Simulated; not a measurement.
## TlCl (Pm-3m): phonon inputs changed

Wanted: the effect of changed and faulty phonon settings on TlCl (Pm-3m).

Main program and level: unnamed code; DFT LDA, scalar-relativistic, plane waves, PAW; PAW set soft_1.

The database entry behind the starting cell differs from later determinations by our own check (0.1 to 0.3 % short, probably kX units), so it need not match the best structure at ambient conditions.

**1. Starting point**

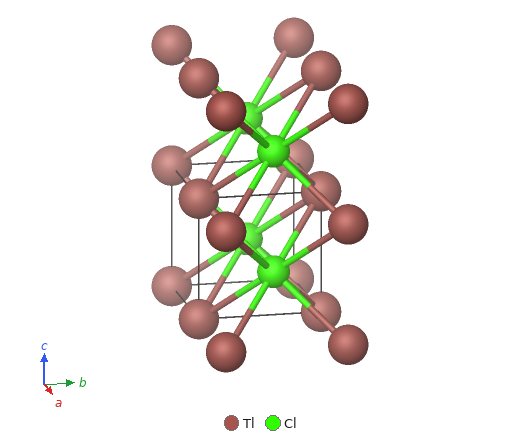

The starting structure, seen slightly off an axis (thallium brown, chlorine green). 2×1×2 cells are drawn. Some periodic images of atoms are drawn too.

**2. Modes at Γ**

The cell comes from relaxations at this level that are not shown. The zone centre comes first: it holds the modes that light can see, as far as symmetry allows. The response to a homogeneous field gives the Born charges and the dielectric tensor, and its change with displacement the Raman tensors.

input.yaml

```yaml
crystal:
  lattice:
    - [3.6940908888, 0.0, 0.0]
    - [0.0, 3.6940908888, 0.0]
    - [0.0, 0.0, 3.6940908888]
  atoms:
    - { symbol: Tl, position: [0.0, 0.0, 0.0] }
    - { symbol: Cl, position: [0.5, 0.5, 0.5] }
kpoints:
  mp_grid: { grid: [12, 12, 12] }
hamiltonian:
  xc: lda
  pseudopotentials: { kind: paw, paw: { folder: soft_1 }, xc_functional: pbe }
scf:
  occupations: { method: fixed }
output:
  eigenvalues: true
phonons:
  method: dfpt
  dielectric: true
  rigid_motions: translations
  raman: true
```

Launch:

```bash
$ dft run input.yaml --threads 4 --pin off --max-ram 10240MiB --backend cpu --events-out ev --progress --plain --runs-dir out
```

Numbers of over 12 decimals in the logs are rounded to 6 here.

The program printed:

```text
Engine: dft, aarch64-unknown-linux-gnu
Pseudopotentials: kind: paw
Pseudopotential: Tl, paw, valence charge 13, recommended cutoff 420 eV (normal), soft_1/Tl.paw
Pseudopotential: Cl, paw, valence charge 7, recommended cutoff 420 eV (normal), soft_1/Cl.paw
Functional definition: SPW92
  exchange = slater_x
  correlation = pw_c
Crystal: 2 atoms, lattice volume = 50.411 Å³
Basis set: ecut = 420 eV, 1021 PW (Γ), exchange–correlation on 50×50×50 points (8 copies of the dense FFT grid, shifted against one another)
Bands: 14, of which v1, the nominal top of the filled ones, is band 10 counted from 1 (9 counted from 0)
Symmetry: 48 space group operations
k-points: 196 of 1728 (irreducible under 8 space group operations, time reversal used)
Non-local potential: Tl, projectors of the file, l = 0: 2, l = 1: 2, l = 2: 2, l = 3: 1
Non-local potential: Cl, projectors of the file, l = 0: 2, l = 1: 2, l = 2: 1
PAW form: soft (Blöchl's): semilocal exchange-correlation on the pseudo side does not see the compensation charge
PAW frozen core: Tl, regenerated for the run's functional, and the local potential with it (the file was generated under x = pbe(κ = 0.804, μ = 0.219515), c = pbe(β = 0.066725))
PAW frozen core: Cl, regenerated for the run's functional, and the local potential with it (the file was generated under x = pbe(κ = 0.804, μ = 0.219515), c = pbe(β = 0.066725))
PAW one-centre angular grid: Tl, 590 points (default); XC on 64 Gauss nodes
PAW one-centre angular grid: Cl, 110 points (default); XC on 64 Gauss nodes
Initial density: superposition of atomic densities (chi_scale 0.1, normalization cell, long waves kept (reshape's long-wave potential 0.00 eV rms))
Initial wavefunctions: pseudopotential atomic-orbital guess
Functional: x = slater, c = lda
SCF iter   1: F=—  HF=-12194.737925 eV  |F-HF|=—  |Δ(HF+E_count)|=         —  Δρ=4.48e-2  dr2=1.97e0  ethr=3.10e-3  ⟨swp⟩=4.2  Hψ=13202  notcnv=0  defer=299
preconditioner: auto → none  [insulator: Δε(μ)=0.875 eV  Ē_g=14.105 eV  n_scr=6 (ndim 8)  ℏωp=23.4 eV  f_vac=0.000  ε∞_Penn≈3.7]
SCF iter   2: F=—  HF=-12194.165139 eV  |F-HF|=—  |Δ(HF+E_count)|=   5.73e-1  Δρ=1.95e-2  dr2=2.91e-1  ethr=3.10e-3  ⟨swp⟩=3.0  Hψ=7344  notcnv=0  defer=324
SCF iter   3: F=—  HF=-12194.064977 eV  |F-HF|=—  |Δ(HF+E_count)|=   1.00e-1  Δρ=4.40e-3  dr2=6.38e-3  ethr=1.45e-3  ⟨swp⟩=2.2  Hψ=5354  notcnv=0  defer=389
SCF iter   4: F=—  HF=-12194.063633 eV  |F-HF|=—  |Δ(HF+E_count)|=   1.34e-3  Δρ=9.29e-4  dr2=3.73e-4  ethr=3.19e-5  ⟨swp⟩=2.1  Hψ=5170  notcnv=0  defer=382
SCF iter   5: F=—  HF=-12194.063586 eV  |F-HF|=—  |Δ(HF+E_count)|=   4.72e-5  Δρ=5.51e-5  dr2=2.12e-6  ethr=1.86e-6  ⟨swp⟩=2.5  Hψ=4675  notcnv=0  defer=382
SCF iter   6: F=—  HF=-12194.063581 eV  |F-HF|=—  |Δ(HF+E_count)|=   4.82e-6  Δρ=1.60e-5  dr2=1.47e-7  ethr=1.06e-8  ⟨swp⟩=2.0  Hψ=4698  notcnv=0  defer=151
SCF iter   7: F=—  HF=-12194.063581 eV  |F-HF|=—  |Δ(HF+E_count)|=   3.21e-8  Δρ=1.73e-6  dr2=2.51e-9  ethr=7.37e-10  ⟨swp⟩=2.7  Hψ=4409  notcnv=0  defer=146
SCF iter   8: F=-12194.063581 eV  HF=-12194.063581 eV  |F-HF|=2.00e-11  |Δ(HF+E_count)|=  9.75e-10  Δρ=1.75e-7  dr2=2.63e-11  ethr=1.00e-12  ⟨swp⟩=9.7  Hψ=20081  notcnv=0
SCF 1 converged in 8 iterations: F = -12194.063581 eV  dr2 = 2.63e-11
  greatest PAW one-centre occupation: 0.967 electrons in one spin orbital (limit 2), on the Tl atom at site 0 (counted from 0), in its partial waves of l = 2
DFPT response loops at Γ: preconditioner auto → none (the input reference at scf.mixing.eps_inf says where Resta's filter doesn't serve); β = 0.50; Broyden in place of MSR1
── the response to a field inside a basis, on 12×12×12 k-points: an SCF that follows is theirs, and a resumed run solves both again ──
Bands: 11, of which v1, the nominal top of the filled ones, is band 10 counted from 1 (9 counted from 0)
k-points: 56
Initial density: handed on by an earlier stage of this run
Initial wavefunctions: pseudopotential atomic-orbital guess (no wavefunctions were taken with the density)
Eigensolver: Dense (56 Hₖ)
SCF iter   1: F=—  HF=-12194.062318 eV  |F-HF|=—  |Δ(HF+E_count)|=         —  Δρ=7.49e-5  dr2=3.90e-7  ethr=1.00e-1
preconditioner: auto → none  [insulator: Δε(μ)=1.692 eV  Ē_g=11.141 eV  n_scr=6 (ndim 8)  ℏωp=23.4 eV  f_vac=0.000  ε∞_Penn≈5.4]
SCF iter   2: F=—  HF=-12194.062318 eV  |F-HF|=—  |Δ(HF+E_count)|=   2.84e-7  Δρ=3.67e-5  dr2=9.45e-8  ethr=1.95e-9
SCF iter   3: F=—  HF=-12194.062318 eV  |F-HF|=—  |Δ(HF+E_count)|=   1.08e-7  Δρ=5.83e-6  dr2=2.39e-8  ethr=4.73e-10
SCF iter   4: F=-12194.062318 eV  HF=-12194.062318 eV  |F-HF|=3.64e-12  |Δ(HF+E_count)|=   7.64e-9  Δρ=4.62e-7  dr2=4.76e-11  ethr=1.20e-10
SCF 1 converged in 4 iterations: F = -12194.062318 eV  dr2 = 4.76e-11
DFPT response loops at Γ: mixed as the last ones told, above
DFPT response loops at Γ: mixed as the last ones told, above
WARN: field response: ε∞ stands inside a basis, on 12×12×12 points; the force constants stand on the 12×12×12 k-mesh, whose period is 12.96 times the interband length at k = (0.0000, 0.0000, -0.5000), direct gap 1.576 eV, under 14: take them and everything formed from them as unconverged, and compare with a denser kpoints.mp_grid
SCF converged after 8 iterations
Free energy (F): -12194.063581 eV
Harris-Foulkes:  -12194.063581 eV  (|F-HF|=2.00e-11)
Internal energy: -12194.063581 eV  (E = F + TS)
E sigma→0 (E₀):  -12194.063581 eV
Fermi energy:    6.624364 eV
--- Per-component energies (eV) ---
  E_band       = -17.568868
  E_kinetic    = 418.521659
  E_local      = -1040.361404  (includes V_loc(G=0)·N_el)
  E_nonlocal   = 352.749570
  E_hartree    = 368.448381
  E_xc         = -292.159109
  E_vxc        = -241.525023  (∫ρ·V_xc dr)
  E_paw        = -10511.325859  (= ΣΔE_a)
  E_vpaw       = -243.850529  (= ΣTr[D̂ρ^β])
  E_aug_tail   = 0.000076  (compensation charges beyond the density's cutoff)
  E_ewald      = -1489.985946
  E_core_change = 0.049051  (= ΣΔE_core)
  E_smearing   = -0.000000  (= −TS)
  E_closure    = 0.000000  (closes the sum)
  Σ components = -12194.063581   (vs F -12194.063581, Δ=0.00e0)
--- Band table (eV; the first three rows and the last of 196) ---
  k-point 0: bands = [... 6 lower, 1.6211, 4.5515, 4.5515, 4.5515, 13.9059, 13.9059, 14.7007, 14.7007]
  k-point 1: bands = [... 6 lower, 1.5127, 4.5872, 4.5872, 4.6393, 13.3276, 13.9430, 14.5759, 14.5759]
  k-point 2: bands = [... 6 lower, 1.2368, 4.6868, 4.6868, 4.8832, 12.2009, 14.0502, 14.2412, 14.2412]
  k-point 195: bands = [... 6 lower, 4.0340, 4.0340, 4.0340, 4.4174, 8.4804, 8.4804, 8.4804, 19.8525]
--- Phonons (Γ-DFPT): 2 representative perturbations + reference, on 196 of 1728 k-points (Σ response iterations 6) ---
  k mesh reduced under 8 symmetry operations, with k and −k counted as one. Each operation leaves every solved perturbation unchanged. A smaller set is not considered because the run solves the response to a homogeneous field
  ASR residual: 3.740e-5 → 0.000e0 eV/Å²; symmetrization residual: 9.473e-7 eV/Å²
  ASR residual per site (eV/Å²): 3.74e-5 8.48e-6
  Γ frequencies (cm⁻¹): 0.00 0.00 0.00 64.07 64.07 64.07
  ε∞ (high-frequency dielectric tensor):
        6.331772     0.000000    -0.000000
        0.000000     6.331772     0.000000
       -0.000000     0.000000     6.331772
  ε⁰ (static dielectric tensor: ions relaxed, cell fixed):
       43.431115     0.000000    -0.000000
        0.000000    43.431115    -0.000000
       -0.000000    -0.000000    43.431115
  ε⁰ − ε∞ (ionic part):
       37.099343     0.000000     0.000000
        0.000000    37.099343    -0.000000
        0.000000    -0.000000    37.099343
  softest optical mode at Γ: 64.07 cm⁻¹; the repairs (sum rule, projections) moved no ω² at Γ by more than (0.33 cm⁻¹)²
  Born effective charges Z* (e; rows j = field, columns β = displacement):
    site 0:
         2.17107   -0.00000    0.00000
         0.00000    2.17107    0.00000
         0.00000   -0.00000    2.17107
    site 1:
        -2.17107    0.00000    0.00000
        -0.00000   -2.17107    0.00000
         0.00000    0.00000   -2.17107
  Z* charge neutrality: 6.486e-6 e pre-enforcement
  solved inside a basis spanned on kpoints, on 12×12×12 k-points transformed towards the longest dipole: ε∞ is read to err by 2.0e-2, Z* by 1.4e-2 e (field_mesh: kpoints solves on kpoints); Z* is corrected for what the basis lacks
  Raman tensors (in the event stream and the table raman_tensors.tsv): an entry may err by 8.6e-4 Å², one of the second-order susceptibility by 3.4e-19 pm/V (basis, points and sum rule); their sum over the sites missed zero by 5.788e-21 Å² ahead of its enforcement
  optical modes at Γ without the LO–TO term, one row a degenerate level:
      ω (cm⁻¹)  modes    IR ((D/Å)²/amu)  static Raman (Å⁴/amu)  depolarisation
         64.07      3            10.7989                 0.0000               —
  optical modes at Γ + LO–TO along q̂ = [1.0000, 0.0000, 0.0000]:
      ω (cm⁻¹)  modes    IR ((D/Å)²/amu)  static Raman (Å⁴/amu)  depolarisation
         64.07      2             7.1993                 0.0000               —
        167.80      1             3.5996                 0.0000               —
  optical modes at Γ + LO–TO along q̂ = [0.0000, 1.0000, 0.0000]:
      ω (cm⁻¹)  modes    IR ((D/Å)²/amu)  static Raman (Å⁴/amu)  depolarisation
         64.07      2             7.1993                 0.0000               —
        167.80      1             3.5996                 0.0000               —
  optical modes at Γ + LO–TO along q̂ = [0.0000, 0.0000, 1.0000]:
      ω (cm⁻¹)  modes    IR ((D/Å)²/amu)  static Raman (Å⁴/amu)  depolarisation
         64.07      2             7.1993                 0.0000               —
        167.80      1             3.5996                 0.0000               —
```

Wall time 49 s (4 threads of Arm Neoverse V2, shared host); peak memory 0.83 GiB.

The column dr2 measures how far the density is from self-consistency, as an energy; F and HF (Harris–Foulkes) agree once it is small.

This step gave:

| Property | Result |
| --- | --- |
| gap on the k-mesh | 1.576 eV |
| volume per atom | 25.21 Å³ |
| sum-rule residual before enforcement | 3.74e-5 eV/Å² |
| miss of the charge sum rule | 6.49e-6 e |
| estimated error of the dielectric tensor | 0.02007 |
| estimated error of the Born charges | 0.01367 e |
| point group | m-3m |
| highest optical mode at the zone centre (no LO-TO term) | 64.07 cm⁻¹ |
| lowest optical zone-centre mode | 64.07 cm⁻¹ |
| mean high-frequency dielectric constant | 6.332 |
| largest Born charge (third of the trace) | 2.171 e |
| mean static dielectric constant | 43.43 |
| top of the zone-centre spectrum with the field | 167.8 cm⁻¹ |

Without the LO-TO term. Patterns of degenerate modes are one choice out of their space. Modes at Γ, with each element's share of the kinetic energy:

```
mode  frequency (cm⁻¹)  symmetry  Tl %  Cl %
   1               0.0  acoustic    85    15
   2               0.0  acoustic    85    15
   3               0.0  acoustic    85    15
   4              64.1       T1u    15    85
   5              64.1       T1u    15    85
   6              64.1       T1u    15    85
```

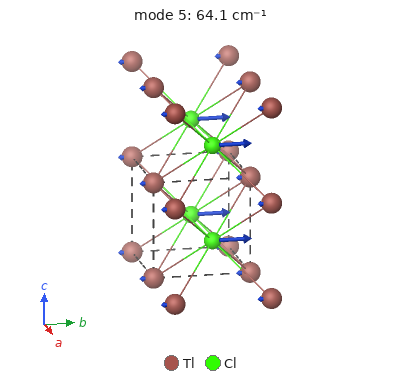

Displacement patterns of mode 5 at Γ; arrows are exaggerated. 2×1×2 cells are drawn. Some periodic images of atoms are drawn too.

Before it was imposed, the acoustic sum rule was missed by 3.7e-5 eV/Å² and the charge sum rule by 6.5e-6 e. Small misses are needed for a sound result but don't prove that mesh and cutoff are converged. The lowest optical mode is real, 64.1 cm⁻¹.

The log warns of the k mesh: “the force constants stand on the 12×12×12 k-mesh, whose period is 12.96 times the interband length at k = (0.0000, 0.0000, -0.5000), direct gap 1.576 eV, under 14: take them and everything formed from them as unconverged”.

**3. Response at finite wavevector**

Stability and thermal properties need the whole zone. Linear response on a 4×4×4 q mesh gives force constants as far as a supercell of that size would, and the tensors from the zone-centre run are typed in so that the long-range dipole term is interpolated apart.

input.yaml, the sections that differ from step 2:

```yaml
phonons:
  method: dfpt
  qmesh: [4, 4, 4]
  temperatures: { t_max: 1000, t_step: 50 }
  qpath:
    path:
      - [[0.0, 0.0, 0.0], [0.0, 0.5, 0.0], [0.5, 0.5, 0.0], [0.0, 0.0, 0.0], [0.5, 0.5, 0.5], [0.0, 0.5, 0.0]]
      - [[0.5, 0.5, 0.5], [0.5, 0.5, 0.0]]
    npoints: 10
  non_analytic_term:
    high_frequency_dielectric_tensor: [[6.3318, 0.0, 0.0], [0.0, 6.3318, 0.0], [0.0, 0.0, 6.3318]]
    born_effective_charges:
      - { species: Tl, tensor: [[2.1711, 0.0, 0.0], [0.0, 2.1711, 0.0], [0.0, 0.0, 2.1711]] }
      - { species: Cl, tensor: [[-2.1711, 0.0, 0.0], [0.0, -2.1711, 0.0], [0.0, 0.0, -2.1711]] }
    source: "zone-centre run at this cell"
# crystal, kpoints, hamiltonian, scf, output: as in step 2
```

The program printed:

```text
[...]
Crystal: 2 atoms, lattice volume = 50.411 Å³
Basis set: ecut = 420 eV, 1021 PW (Γ), exchange–correlation on 50×50×50 points (8 copies of the dense FFT grid, shifted against one another)
Bands: 14, of which v1, the nominal top of the filled ones, is band 10 counted from 1 (9 counted from 0)
Symmetry: 48 space group operations
k-points: 84 of 1728
[...]
SCF iter   1: F=—  HF=-12194.737954 eV  |F-HF|=—  |Δ(HF+E_count)|=         —  Δρ=4.48e-2  dr2=1.97e0  ethr=3.10e-3  ⟨swp⟩=4.1  Hψ=5653  notcnv=0  defer=124
[...]
SCF iter   9: F=-12194.063581 eV  HF=-12194.063581 eV  |F-HF|=5.46e-12  |Δ(HF+E_count)|=  1.09e-11  Δρ=2.90e-8  dr2=7.53e-13  ethr=1.00e-12  ⟨swp⟩=8.7  Hψ=7620  notcnv=0
SCF 1 converged in 9 iterations: F = -12194.063581 eV  dr2 = 7.53e-13
[...]
NSCF: frozen V_eff on 84 k-points
[...]
DFPT response loops at q = (0, 0, 0) (fractional): preconditioner auto → none (the input reference at scf.mixing.eps_inf says where Resta's filter doesn't serve); β = 0.50; Broyden in place of MSR1
[...]
SCF converged after 9 iterations
Free energy (F): -12194.063581 eV
[...]
Internal energy: -12194.063581 eV  (E = F + TS)
E sigma→0 (E₀):  -12194.063581 eV
Fermi energy:    6.624362 eV
[...]
--- Band table (eV; the first three rows and the last of 84) ---
  k-point 0: bands = [... 6 lower, 1.6211, 4.5515, 4.5515, 4.5515, 13.9059, 13.9059, 14.7007, 14.7007]
  k-point 1: bands = [... 6 lower, 1.5127, 4.5872, 4.5872, 4.6393, 13.3276, 13.9430, 14.5759, 14.5759]
  k-point 2: bands = [... 6 lower, 1.2368, 4.6868, 4.6868, 4.8832, 12.2009, 14.0502, 14.2412, 14.2412]
  k-point 83: bands = [... 6 lower, 4.0340, 4.0340, 4.0340, 4.4174, 8.4804, 8.4804, 8.4804, 19.8525]
--- Phonons (Γ-DFPT): 2 representative perturbations + reference (Σ response iterations 6) ---
  ASR residual: 1.156e-5 → 0.000e0 eV/Å²; symmetrization residual: 4.474e-7 eV/Å²
  ASR residual per site (eV/Å²): 1.16e-5 1.12e-5
  Γ frequencies (cm⁻¹): 0.00 0.00 0.00 64.07 64.07 64.07
--- Phonons (arbitrary-q DFPT): 10 irreducible q on the 4×4×4 mesh ---
  q = [0.0000, 0.0000, 0.0000] (star 1, of the zone-centre solve; hermiticity 1.96e-6, symmetrization 5.66e-12): -0.00 0.00 0.00 64.07 64.07 64.07
  q = [0.0000, 0.0000, 0.2500] (star 6, 4 solved perturbations in 1848 linear systems a pass and spin channel, the states on 588 of 1728 k-point pairs; hermiticity 1.74e-6, symmetrization 6.27e-13): 19.04 19.04 52.91 86.89 86.89 173.78
[...]
q = [0.0000, 0.2500, -0.5000] (star 12, 6 solved perturbations on 588 of 1728 k-point pairs; hermiticity 1.71e-6, symmetrization 1.12e-13): 17.40 38.60 59.01 96.20 106.95 144.79
[...]
sum rule: each row above includes the acoustic sum rule's correction from the zone centre's row sums; it moved no ω² by more than (0.29 cm⁻¹)²
  mesh force constants: q→R imaginary residual 1.58e-18; ASR residual 1.156e-5 → 0.000e0 eV/Å²; symmetrization residual 1.110e-15 eV/Å²
  interpolated dispersion: 63 rows × 6 modes
  density of states and harmonic sums: on the 20×20×20 q-mesh, interpolated from the force constants of a 4×4×4 supercell (with the dipole–dipole term of supplied tensors)
  largest difference from the sums on the solved wave vectors: F 1.04e-2 eV, S 1.44e-5 and C_V 4.00e-6 eV/K
  zero-point energy: 0.028964 eV/cell   skipped modes (ω ≤ 0): 3   left out of the sums: 6.25e-5 of the cell's modes: C_V's classical limit lies that fraction below 3 k_B per atom; for a crystal, a wire or a layer, F and S can be off by more, and a phonons.interpolated_qmesh denser along its periods is the remedy for the sampling
```

It took 3.5 min on 4 threads; peak memory 1.7 GiB; 14 min of CPU time.

This step gave:

```
sum-rule residual before enforcement                    : 1.16e-5 eV/Å²
lowest frequency on the path                            : 0 cm⁻¹
highest frequency on the path or at a solved wavevector : 176.6 cm⁻¹
mean frequency                                          : 77.9 cm⁻¹
Debye temperature (second moment)                       : 166 K
logarithmic mean frequency                              : 64.2 cm⁻¹
lowest mode on the q mesh (acoustic modes at Γ apart)   : 12.92 cm⁻¹
zero-point energy per atom                              : 14.48 meV
heat capacity at 300 K                                  : 24.57 J/(mol atoms K)
vibrational entropy at 300 K                            : 54.53 J/(mol atoms K)
```

Frequencies (cm⁻¹) solved at each irreducible wavevector; negative means imaginary. Frequencies by wavevector, by row:

```
q in reciprocal lattice units  star  mode 1  mode 2  mode 3  mode 4  mode 5  mode 6
                        0 0 0     1       0       0       0    64.1    64.1    64.1
                     0 0 0.25     6      19      19    52.9    86.9    86.9   173.8
                     0 0 -0.5     3    20.8    20.8    74.4   104.6   104.6   176.6
                  0 0.25 0.25    12    18.8    32.9    59.5    86.1    91.2   154.8
                  0 0.25 -0.5    12    17.4    38.6      59    96.2     107   144.8
                  0 -0.5 -0.5     3    12.9    42.7    42.7      86    98.6    98.6
               0.25 0.25 0.25     8    36.6    36.6    54.8     112     112   130.7
               0.25 0.25 -0.5    12      37    38.4    53.7    93.7     132   132.2
               0.25 -0.5 -0.5     6    36.6    47.3    47.3   126.3   127.7   127.7
               -0.5 -0.5 -0.5     1    48.2    48.2    48.2   149.1   149.1   149.1
```

Symmetry leaves 10 wavevectors to solve. The lowest mode among them, the acoustic zeros apart, lies at q = (0, -0.5, -0.5) and is real, 12.9 cm⁻¹.

**4. Test: a key typed from memory**

The change under test: a key typed from memory. Against the base run the input also has no typed dielectric and Born tensors, no q mesh and a cap on SCF iterations.

This step: DFT LDA, scalar-relativistic, plane waves, PAW.

input.yaml, the sections that differ from step 3:

```yaml
scf:
  occupations: { method: fixed }
  max_iter: 90
phonons:
  method: dfpt
  nq: [2, 2, 2]
# crystal, kpoints, hamiltonian, output: as in step 3
```

The program printed:

```text
Error: YAML parse error: error: line 21 column 3: unknown field `nq`, expected one of method, supercell, amplitude, qpath, qmesh, interpolated_qmesh, qpoints, eigenvectors, temperatures, dr2_threshold, exx_dynamical_matrix_threshold, symmetry_images, mixed_precision, dielectric, raman, dynamical_quadrupoles, non_analytic_term, field_mesh, carrier_screening, isolated, response_accuracy, lo_to_directions, rigid_motions [...]
  --> <input>:21:3
   |
19 | phonons:
20 |   method: dfpt
21 |   nq: [2, 2, 2]
   |   ^ unknown field `nq`, expected one of method, supercell, amplitude, qpath, qmesh, interpolated_qmesh, qpoints, eigenvectors, temperatures, dr2_threshold, exx_dynamical_matrix_threshold, symmetry_images, mixed_precision, dielectric, raman, dynamical_quadrupoles, non_analytic_term, field_mesh, carrier_screening, isolated, response_accuracy, lo_to_directions, rigid_motions, displaced_sites, displacement_patterns, masses, electron_phonon_deformation_potentials, third_order, lattice_thermal_conductivity, electrical_resistivity, superconductivity, electron_phonon_force_constants, electron_occupations, carrier_mobility, self_consistent, thermal_expansion, commensurate_couplings
```

Run time: 0.02 s. Hardware: 4 threads; peak memory 0.023 GiB.

The input was rejected at the start.

The program's message: “Error: YAML parse error: error: line 21 column 3: unknown field `nq`, expected one of method, supercell, amplitude, qpath, qmesh, interpolated_qmesh, qpoints, eigenvectors, temperatures, dr2_threshold …”

A key was misspelt on purpose.

(Part 1 of 3 ends here.)

[Logs are printed without paths, hosts, clocks, repeated set-up lines and the standing remarks that a program may print on its own settings, such as how far it seeks lower states.]

[Hosts, paths, dates, database ids (printed as entryN), source tags and the programs' standing remarks are cut or masked in the printed files.]
